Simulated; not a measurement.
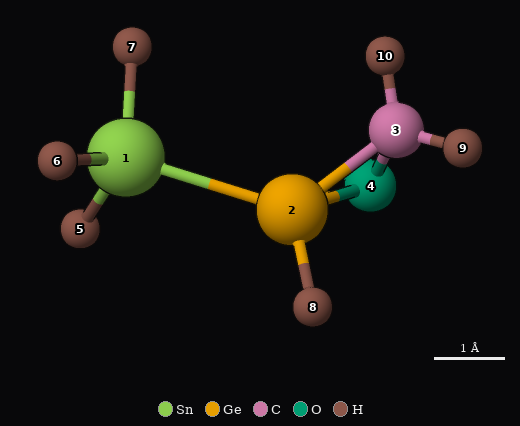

*The starting structure (ball-and-stick view, seen at a tilt; atoms are numbered from 1 in the order of the input). Sticks mark near contacts.*

Bond lengths as drawn: C–Ge 1.91 Å, C–H 1.09 Å, C–O 1.41 Å, Ge–H 1.54 Å, Ge–O 1.85 Å, Ge–Sn 2.58 Å and H–Sn 1.70 to 1.71 Å.

# Molecular dynamics of CH6GeOSn (part 1 of 3)

System: CH6GeOSn.
Method: RKS r2SCAN/def2-SVP.

The geometry comes from this level: PBE0-D4/def2-TZVP. Figures and captions count atoms from 1; the log counts them from 0 in places.

### Input
```yaml
crystal:
  periodic: [false, false, false]
  atoms:
    - {symbol: Sn, position_ang: [-1.281392, 1.090008, -0.997128]}
    - {symbol: Ge, position_ang: [-0.213379, -0.772582, 0.438492]}
    - {symbol: C, position_ang: [1.597743, -0.634634, 1.044110]}
    - {symbol: O, position_ang: [1.453765, -1.195851, -0.243014]}
    - {symbol: H, position_ang: [-1.702341, 0.481152, -2.531864]}
    - {symbol: H, position_ang: [-2.682387, 1.685930, -0.227720]}
    - {symbol: H, position_ang: [-0.135736, 2.339152, -1.154422]}
    - {symbol: H, position_ang: [-0.967832, -2.067441, 0.776318]}
    - {symbol: H, position_ang: [1.940523, -1.322760, 1.818059]}
    - {symbol: H, position_ang: [2.073936, 0.345826, 1.080168]}
basis:
  gaussian: {orbitals: def2-SVP}
hamiltonian: {xc: {name: r2SCAN}}
md: {timestep: 1 fs, n_steps: 50, ensemble: nvt_langevin, temperature: 1500, initial_velocities: maxwell_boltzmann, friction: 0.01, seed: 17}
```

Launched with:
```bash
dft run in.yaml --threads 4 --pin off --events-out ev --progress --plain --max-ram 10444MiB
```

### Log
```
Functional definition: r2SCAN
  name "r2SCAN"
  cite "Furness, Kaplan, Ning, Perdew & Sun, J. Phys. Chem. Lett. 11, 8208 (2020) doi:10.1021/acs.jpclett.0c02405"
  cite "Furness, Kaplan, Ning, Perdew & Sun, J. Phys. Chem. Lett. 11, 9248 (2020) doi:10.1021/acs.jpclett.0c03077"
  parent r2scan
  parameter k0 = 0.174
  parameter k1 = 0.065
  parameter a1 = 4.9479
  exchange = r2scan_x(k0 = k0, k1 = k1, a1 = a1)
  correlation = r2scan_c
1291 factors; their error is unknown
mean field evaluation 1: about -65513.2159 eV, gradient 5.7e1 eV
mean field evaluation 2: about -65395.9066 eV, gradient 1.8e2 eV
mean field evaluation 4: about -65519.9745 eV, gradient 1.8e1 eV
mean field evaluation 8: about -65520.6649 eV, gradient 3.3e-1 eV
mean field evaluation 16: about -65520.6105 eV, gradient 1.1e-4 eV
mean field -65520.61052972 eV, -2407.8380255024 hartree, gradient 2.5e-5 eV, S^2 0.000000; 0 other end points of the search recorded, 0 dependent functions left out
the calculation of the forces begins
reference -65520.61054228 eV, -2407.8380259639 hartree; 37, 37 occupied and 79, 79 virtual orbitals, 1291 factors
md step     0: t =     0.00 fs  T =  1350.0 K  F+E_penalty+E_count = -65520.61052972 eV  E_kin = 1.745010 eV  (28 SCF iters)
these checks for a lower state are left out or cut short: starts, cluster_reference, orbital_swaps, neighbouring_geometries, increment
1291 factors; their error is unknown
mean field -65520.51015842 eV, -2407.8343369250 hartree, gradient 2.3e-5 eV, S^2 0.000000; 0 other end points of the search recorded, 0 dependent functions left out
the calculation of the forces begins
reference -65520.51017104 eV, -2407.8343373888 hartree; 37, 37 occupied and 79, 79 virtual orbitals, 1291 factors
md step     1: t =     1.00 fs  T =  1324.0 K  F+E_penalty+E_count = -65520.51015842 eV  E_kin = 1.711393 eV  (30 SCF iters)
[... from here on the SCF iterations and repeated set-up lines of each step are left out, up to the last step ...]
md step     2: t =     2.00 fs  T =  1107.3 K  F+E_penalty+E_count = -65520.24939984 eV  E_kin = 1.431286 eV  (30 SCF iters)
md step     3: t =     3.00 fs  T =   865.2 K  F+E_penalty+E_count = -65519.94915274 eV  E_kin = 1.118414 eV  (30 SCF iters)
md step     4: t =     4.00 fs  T =   678.8 K  F+E_penalty+E_count = -65519.74362122 eV  E_kin = 0.877381 eV  (30 SCF iters)
md step     5: t =     5.00 fs  T =   657.9 K  F+E_penalty+E_count = -65519.68510666 eV  E_kin = 0.850401 eV  (30 SCF iters)
md step     6: t =     6.00 fs  T =   638.9 K  F+E_penalty+E_count = -65519.69378510 eV  E_kin = 0.825784 eV  (31 SCF iters)
md step     7: t =     7.00 fs  T =   635.5 K  F+E_penalty+E_count = -65519.68871643 eV  E_kin = 0.821470 eV  (31 SCF iters)
md step     8: t =     8.00 fs  T =   518.3 K  F+E_penalty+E_count = -65519.65192306 eV  E_kin = 0.670004 eV  (31 SCF iters)
md step     9: t =     9.00 fs  T =   556.3 K  F+E_penalty+E_count = -65519.63485312 eV  E_kin = 0.719076 eV  (31 SCF iters)
md step    10: t =    10.00 fs  T =   657.2 K  F+E_penalty+E_count = -65519.65604972 eV  E_kin = 0.849490 eV  (31 SCF iters)
md step    11: t =    11.00 fs  T =   708.8 K  F+E_penalty+E_count = -65519.66373742 eV  E_kin = 0.916219 eV  (30 SCF iters)
md step    12: t =    12.00 fs  T =   728.5 K  F+E_penalty+E_count = -65519.59705641 eV  E_kin = 0.941686 eV  (30 SCF iters)
md step    13: t =    13.00 fs  T =   599.1 K  F+E_penalty+E_count = -65519.45369651 eV  E_kin = 0.774374 eV  (30 SCF iters)
md step    14: t =    14.00 fs  T =   567.9 K  F+E_penalty+E_count = -65519.30906844 eV  E_kin = 0.734011 eV  (31 SCF iters)
md step    15: t =    15.00 fs  T =   534.5 K  F+E_penalty+E_count = -65519.24312852 eV  E_kin = 0.690953 eV  (30 SCF iters)
md step    16: t =    16.00 fs  T =   588.6 K  F+E_penalty+E_count = -65519.27929858 eV  E_kin = 0.760848 eV  (31 SCF iters)
md step    17: t =    17.00 fs  T =   724.8 K  F+E_penalty+E_count = -65519.40483551 eV  E_kin = 0.936864 eV  (30 SCF iters)
md step    18: t =    18.00 fs  T =   913.1 K  F+E_penalty+E_count = -65519.54823103 eV  E_kin = 1.180265 eV  (30 SCF iters)
md step    19: t =    19.00 fs  T =   896.7 K  F+E_penalty+E_count = -65519.60764685 eV  E_kin = 1.159059 eV  (30 SCF iters)
md step    20: t =    20.00 fs  T =   925.5 K  F+E_penalty+E_count = -65519.60240099 eV  E_kin = 1.196239 eV  (30 SCF iters)
md step    21: t =    21.00 fs  T =   913.1 K  F+E_penalty+E_count = -65519.63165361 eV  E_kin = 1.180290 eV  (30 SCF iters)
md step    22: t =    22.00 fs  T =   845.2 K  F+E_penalty+E_count = -65519.76171854 eV  E_kin = 1.092495 eV  (30 SCF iters)
md step    23: t =    23.00 fs  T =   927.9 K  F+E_penalty+E_count = -65519.94617543 eV  E_kin = 1.199383 eV  (30 SCF iters)
md step    24: t =    24.00 fs  T =  1102.0 K  F+E_penalty+E_count = -65520.04156551 eV  E_kin = 1.424457 eV  (31 SCF iters)
md step    25: t =    25.00 fs  T =   974.8 K  F+E_penalty+E_count = -65519.96838294 eV  E_kin = 1.260023 eV  (31 SCF iters)
md step    26: t =    26.00 fs  T =   891.1 K  F+E_penalty+E_count = -65519.81691642 eV  E_kin = 1.151773 eV  (31 SCF iters)
md step    27: t =    27.00 fs  T =   913.5 K  F+E_penalty+E_count = -65519.68252599 eV  E_kin = 1.180793 eV  (31 SCF iters)
md step    28: t =    28.00 fs  T =   949.4 K  F+E_penalty+E_count = -65519.62169691 eV  E_kin = 1.227207 eV  (30 SCF iters)
md step    29: t =    29.00 fs  T =   952.0 K  F+E_penalty+E_count = -65519.64387496 eV  E_kin = 1.230540 eV  (30 SCF iters)
md step    30: t =    30.00 fs  T =  1074.3 K  F+E_penalty+E_count = -65519.71280579 eV  E_kin = 1.388644 eV  (29 SCF iters)
md step    31: t =    31.00 fs  T =  1042.7 K  F+E_penalty+E_count = -65519.73617094 eV  E_kin = 1.347793 eV  (30 SCF iters)
md step    32: t =    32.00 fs  T =   919.9 K  F+E_penalty+E_count = -65519.68207415 eV  E_kin = 1.189049 eV  (30 SCF iters)
md step    33: t =    33.00 fs  T =   970.1 K  F+E_penalty+E_count = -65519.64796414 eV  E_kin = 1.253950 eV  (30 SCF iters)
md step    34: t =    34.00 fs  T =   992.4 K  F+E_penalty+E_count = -65519.65493377 eV  E_kin = 1.282763 eV  (29 SCF iters)
md step    35: t =    35.00 fs  T =  1054.3 K  F+E_penalty+E_count = -65519.58976650 eV  E_kin = 1.362814 eV  (30 SCF iters)
md step    36: t =    36.00 fs  T =   996.6 K  F+E_penalty+E_count = -65519.39018198 eV  E_kin = 1.288225 eV  (30 SCF iters)
md step    37: t =    37.00 fs  T =   857.1 K  F+E_penalty+E_count = -65519.16294486 eV  E_kin = 1.107911 eV  (30 SCF iters)
md step    38: t =    38.00 fs  T =   863.8 K  F+E_penalty+E_count = -65519.03923056 eV  E_kin = 1.116573 eV  (30 SCF iters)
md step    39: t =    39.00 fs  T =   860.0 K  F+E_penalty+E_count = -65519.02861860 eV  E_kin = 1.111584 eV  (31 SCF iters)
md step    40: t =    40.00 fs  T =   950.5 K  F+E_penalty+E_count = -65519.08119100 eV  E_kin = 1.228604 eV  (31 SCF iters)
md step    41: t =    41.00 fs  T =   948.8 K  F+E_penalty+E_count = -65519.09334682 eV  E_kin = 1.226444 eV  (30 SCF iters)
md step    42: t =    42.00 fs  T =   869.7 K  F+E_penalty+E_count = -65519.05683487 eV  E_kin = 1.124176 eV  (30 SCF iters)
md step    43: t =    43.00 fs  T =   859.1 K  F+E_penalty+E_count = -65519.00291896 eV  E_kin = 1.110426 eV  (30 SCF iters)
md step    44: t =    44.00 fs  T =   925.1 K  F+E_penalty+E_count = -65519.00775293 eV  E_kin = 1.195762 eV  (30 SCF iters)
md step    45: t =    45.00 fs  T =   974.6 K  F+E_penalty+E_count = -65519.18179289 eV  E_kin = 1.259810 eV  (30 SCF iters)
md step    46: t =    46.00 fs  T =  1048.7 K  F+E_penalty+E_count = -65519.31382451 eV  E_kin = 1.355537 eV  (30 SCF iters)
md step    47: t =    47.00 fs  T =   901.5 K  F+E_penalty+E_count = -65519.28646548 eV  E_kin = 1.165265 eV  (31 SCF iters)
md step    48: t =    48.00 fs  T =   877.1 K  F+E_penalty+E_count = -65519.26616497 eV  E_kin = 1.133746 eV  (31 SCF iters)
md step    49: t =    49.00 fs  T =   825.5 K  F+E_penalty+E_count = -65519.32804216 eV  E_kin = 1.067073 eV  (31 SCF iters)
these checks for a lower state are left out or cut short: starts, cluster_reference, orbital_swaps, neighbouring_geometries, increment
1291 factors; their error is unknown
mean field -65519.47190869 eV, -2407.7961819510 hartree, gradient 1.3e-5 eV, S^2 0.000000; 0 other end points of the search recorded, 0 dependent functions left out
the calculation of the forces begins
reference -65519.47192087 eV, -2407.7961823987 hartree; 37, 37 occupied and 79, 79 virtual orbitals, 1291 factors
1291 factors; their error is unknown
mean field evaluation 416: about -65519.3752 eV, gradient 7.0e0 eV
mean field -65519.47190869 eV, -2407.7961819510 hartree, gradient 1.3e-5 eV, S^2 0.000000; 1 other end points of the search recorded, 0 dependent functions left out
the calculation of the forces begins
reference -65519.47192087 eV, -2407.7961823987 hartree; 37, 37 occupied and 79, 79 virtual orbitals, 1291 factors
md step    50: t =    50.00 fs  T =   969.2 K  F+E_penalty+E_count = -65519.47190869 eV  E_kin = 1.252787 eV  (30 SCF iters)
```

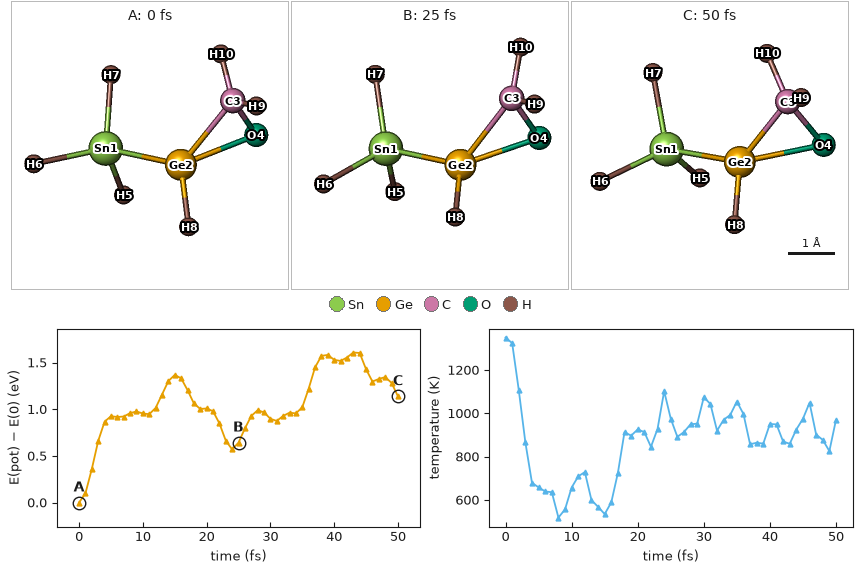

*Frames of the molecular dynamics (ball-and-stick, seen at a tilt) above the curves, on which the letters mark them.*

The trajectory kept here has 51 frames over 50 fs. The temperature starts at 1350 K, ranges from 518 to 1350 K and averages 941 K over the second half. The potential energy ends 1.139 eV above its first value. After an unweighted best fit of the last frame on the first, the root-mean-square displacement is 0.32 Å.

```
Total energy: -65519.47192087 eV, -2407.7961823987 hartree
Atom 0 at    -1.258385     1.155949    -0.920325 Å, force    -0.504681     1.354604    -1.264853 eV/Å
Atom 1 at    -0.267107    -0.704758     0.291703 Å, force    -0.157790    -2.074189    -0.439354 eV/Å
Atom 2 at     1.316446    -0.638766     1.220900 Å, force     1.581523     1.615699     0.073014 eV/Å
Atom 3 at     1.464402    -1.364541    -0.169306 Å, force    -0.808319     2.105074     2.840496 eV/Å
Atom 4 at    -0.930351     0.919596    -2.668471 Å, force    -0.468978     0.271653     0.933055 eV/Å
Atom 5 at    -2.912538     1.211714    -0.326484 Å, force     0.442638    -0.016465    -0.503066 eV/Å
Atom 6 at    -0.496373     2.587777    -0.341478 Å, force    -0.073223     0.011858    -0.205874 eV/Å
Atom 7 at    -1.223199    -1.881982     0.349605 Å, force    -0.107236    -0.406429     0.253794 eV/Å
Atom 8 at     1.523524    -1.196275     2.182825 Å, force     0.038076     0.185697    -1.182918 eV/Å
Atom 9 at     1.609067     0.558549     1.315094 Å, force     0.057990    -3.047502    -0.504294 eV/Å
Dipole moment:    -0.424700     0.315248     0.238334 e Å
```

### Trajectory as extended XYZ (Å, eV, eV/Å), 51 frames, from step=0 to step=50
```
10
Properties=species:S:1:pos:R:3:forces:R:3 step=0 time_fs=0.0 energy=-65520.61053 temperature=1350.0
Sn   -1.2814    1.0900   -0.9971    0.0204  -0.0611   0.0367
Ge   -0.2134   -0.7726    0.4385   -0.4060   0.0540   0.0821
C     1.5977   -0.6346    1.0441   -0.0944  -0.1273  -0.2618
O     1.4538   -1.1959   -0.2430    0.1912  -0.0730  -0.1556
H    -1.7023    0.4812   -2.5319   -0.0208  -0.0265  -0.0946
H    -2.6824    1.6859   -0.2277   -0.0781   0.0393   0.0373
H    -0.1357    2.3392   -1.1544    0.0662   0.0695  -0.0125
H    -0.9678   -2.0674    0.7763    0.0232  -0.0158  -0.0027
H     1.9405   -1.3228    1.8181    0.1251  -0.2370   0.3227
H     2.0739    0.3458    1.0802    0.1731   0.3779   0.0485
10
Properties=species:S:1:pos:R:3:forces:R:3 step=1 time_fs=1.0 energy=-65520.51016 temperature=1324.0
Sn   -1.2811    1.0887   -0.9966    0.0550   0.6897   1.0903
Ge   -0.2131   -0.7712    0.4344   -0.5546  -0.2524   0.4171
C     1.6083   -0.6355    1.0400   -0.3522  -0.9827   0.6731
O     1.4457   -1.2015   -0.2395    0.5491  -0.0113  -0.1466
H    -1.7283    0.5399   -2.4642   -0.2704  -0.4846  -1.2115
H    -2.7067    1.7166   -0.2588    0.1026  -0.1121   0.0549
H    -0.2013    2.4088   -1.1433    0.0778  -0.1029   0.0042
H    -0.9748   -2.0881    0.8078    0.2222   0.3970  -0.1485
H     1.9409   -1.3096    1.8643   -0.1807  -0.0475  -0.4005
H     2.0934    0.3211    1.1410    0.3513   0.9070  -0.3326
10
Properties=species:S:1:pos:R:3:forces:R:3 step=2 time_fs=2.0 energy=-65520.24940 temperature=1107.3
Sn   -1.2808    1.0876   -0.9958    0.1776   1.4276   2.1312
Ge   -0.2134   -0.7703    0.4301   -0.6708  -0.4862   0.7359
C     1.6181   -0.6388    1.0367   -0.4835  -1.4293   1.5725
O     1.4375   -1.2074   -0.2360    0.9052   0.0206  -0.1492
H    -1.7570    0.6007   -2.4138   -0.5738  -0.8801  -2.3078
H    -2.7312    1.7436   -0.2847    0.2808  -0.2608   0.0746
H    -0.2626    2.4759   -1.1269    0.0626  -0.3156   0.0194
H    -0.9833   -2.1063    0.8335    0.3763   0.7215  -0.2793
H     1.9471   -1.2975    1.9112   -0.4675   0.0581  -1.0995
H     2.1152    0.2995    1.2016    0.3933   1.1442  -0.6978
10
Properties=species:S:1:pos:R:3:forces:R:3 step=3 time_fs=3.0 energy=-65519.94915 temperature=865.2
Sn   -1.2808    1.0869   -0.9944    0.2357   1.9635   2.8174
Ge   -0.2138   -0.7692    0.4257   -0.7557  -0.6531   1.0279
C     1.6279   -0.6450    1.0352   -0.4616  -1.2891   2.3179
O     1.4300   -1.2134   -0.2325    1.2258   0.0014  -0.1544
H    -1.7901    0.6483   -2.3828   -0.8114  -1.0862  -3.0118
H    -2.7511    1.7693   -0.2983    0.4399  -0.4057   0.0800
H    -0.3214    2.5349   -1.1061    0.0687  -0.5042   0.0140
H    -0.9969   -2.1183    0.8542    0.5049   0.9644  -0.3909
H     1.9557   -1.2849    1.9541   -0.6795   0.0299  -1.6340
H     2.1409    0.2850    1.2544    0.2331   0.9792  -1.0660
10
Properties=species:S:1:pos:R:3:forces:R:3 step=4 time_fs=4.0 energy=-65519.74362 temperature=678.8
Sn   -1.2813    1.0865   -0.9922    0.0751   2.1764   2.7888
Ge   -0.2140   -0.7681    0.4213   -0.7664  -0.7157   1.2544
C     1.6373   -0.6517    1.0362   -0.4034  -0.8594   2.8105
O     1.4244   -1.2201   -0.2285    1.4722  -0.0275  -0.1349
H    -1.8312    0.6781   -2.3762   -0.8166  -1.0521  -2.9913
H    -2.7670    1.7944   -0.3109    0.5486  -0.5302   0.0961
H    -0.3783    2.5806   -1.0874    0.1193  -0.6197  -0.0099
H    -1.0113   -2.1192    0.8697    0.5829   1.0841  -0.4645
H     1.9610   -1.2728    1.9862   -0.7958  -0.0932  -1.9376
H     2.1675    0.2770    1.2969   -0.0158   0.6373  -1.4115
10
Properties=species:S:1:pos:R:3:forces:R:3 step=5 time_fs=5.0 energy=-65519.68511 temperature=657.9
Sn   -1.2818    1.0859   -0.9896   -0.4163   2.0869   1.9601
Ge   -0.2144   -0.7676    0.4167   -0.6633  -0.7056   1.4035
C     1.6466   -0.6570    1.0399   -0.4347  -0.3431   2.9354
O     1.4222   -1.2265   -0.2248    1.6157  -0.0321  -0.0631
H    -1.8817    0.6932   -2.4009   -0.4915  -0.7997  -2.1704
H    -2.7817    1.8183   -0.3286    0.6225  -0.6401   0.1229
H    -0.4341    2.6141   -1.0735    0.2101  -0.6578  -0.0422
H    -1.0198   -2.1125    0.8799    0.6045   1.1046  -0.5032
H     1.9574   -1.2589    2.0020   -0.7967  -0.3305  -1.9478
H     2.1926    0.2733    1.3303   -0.2502   0.3174  -1.6953
10
Properties=species:S:1:pos:R:3:forces:R:3 step=6 time_fs=6.0 energy=-65519.69379 temperature=638.9
Sn   -1.2817    1.0854   -0.9870   -1.0297   1.9455   0.8397
Ge   -0.2151   -0.7671    0.4120   -0.4644  -0.6580   1.5013
C     1.6562   -0.6606    1.0466   -0.6218   0.1791   2.5391
O     1.4215   -1.2328   -0.2215    1.6669  -0.0159   0.0676
H    -1.9398    0.6997   -2.4467   -0.0076  -0.4945  -1.0595
H    -2.7938    1.8386   -0.3458    0.6783  -0.7320   0.1492
H    -0.4824    2.6436   -1.0674    0.2793  -0.7074  -0.0692
H    -1.0245   -2.0998    0.8909    0.5895   1.0662  -0.5231
H     1.9472   -1.2439    1.9986   -0.6789  -0.6914  -1.5973
H     2.2160    0.2720    1.3468   -0.4116   0.1084  -1.8477
10
Properties=species:S:1:pos:R:3:forces:R:3 step=7 time_fs=7.0 energy=-65519.68872 temperature=635.5
Sn   -1.2810    1.0851   -0.9844   -1.5435   1.8285  -0.1005
Ge   -0.2161   -0.7662    0.4075   -0.2255  -0.5289   1.5530
C     1.6660   -0.6635    1.0552   -0.9324   0.8742   1.6456
O     1.4198   -1.2395   -0.2170    1.6889  -0.0070   0.2037
H    -1.9981    0.7043   -2.4964    0.4237  -0.2670  -0.1466
H    -2.7989    1.8515   -0.3591    0.6844  -0.7884   0.1866
H    -0.5249    2.6665   -1.0675    0.3475  -0.7331  -0.0887
H    -1.0266   -2.0769    0.9008    0.5243   0.9381  -0.5099
H     1.9294   -1.2296    1.9820   -0.4268  -1.1840  -0.8647
H     2.2333    0.2789    1.3465   -0.5405  -0.1324  -1.8784
```

Run time: the run behind this (10 atoms in its input) took 1.8 min (wall time) on 4 threads of Arm Neoverse V2. The host was shared, so the time is rough. The program was a development build.
